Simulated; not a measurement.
System CrNi (space group R-3m, No. 166); source of the atomic positions: the input geometry of an electronic-structure calculation (not necessarily at equilibrium).

```cif
data_structure
_symmetry_space_group_name_H-M 'R-3m:H'
_symmetry_Int_Tables_number 166
_cell_length_a 2.4890
_cell_length_b 2.4890
_cell_length_c 12.4434
_cell_angle_alpha 90.000
_cell_angle_beta 90.000
_cell_angle_gamma 120.000
_cell_volume 66.76
loop_
_atom_site_label
_atom_site_type_symbol
_atom_site_symmetry_multiplicity
_atom_site_Wyckoff_symbol
_atom_site_fract_x
_atom_site_fract_y
_atom_site_fract_z
_atom_site_occupancy
Cr1 Cr 3 a 0.00000 0.00000 0.00000 1
Ni1 Ni 3 b 0.33333 0.66667 0.16667 1
```

Describe the stacking along c, with columns A (0, 0), B (1/3, 2/3), C (2/3, 1/3) of the hexagonal mesh.

Cr(A) – Ni(B) – Cr(C) – Ni(A) – Cr(B) – Ni(C) (six layers in 12.44 Å).

As equal spheres, ABCABC: cubic close packing.

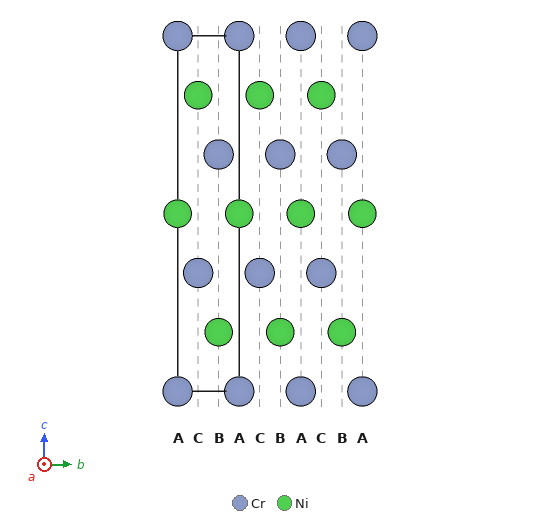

The picture looks along a close-packed row of the hexagonal mesh; c points upwards. The dashed lines mark the three columns A (0, 0), B (1/3, 2/3) and C (2/3, 1/3). The sequence starts with the first layer at or above the cell's origin.

The PBEsol single point behind this (2 atoms in its input) took 15 s on one thread (processor not recorded). The program was a development build.
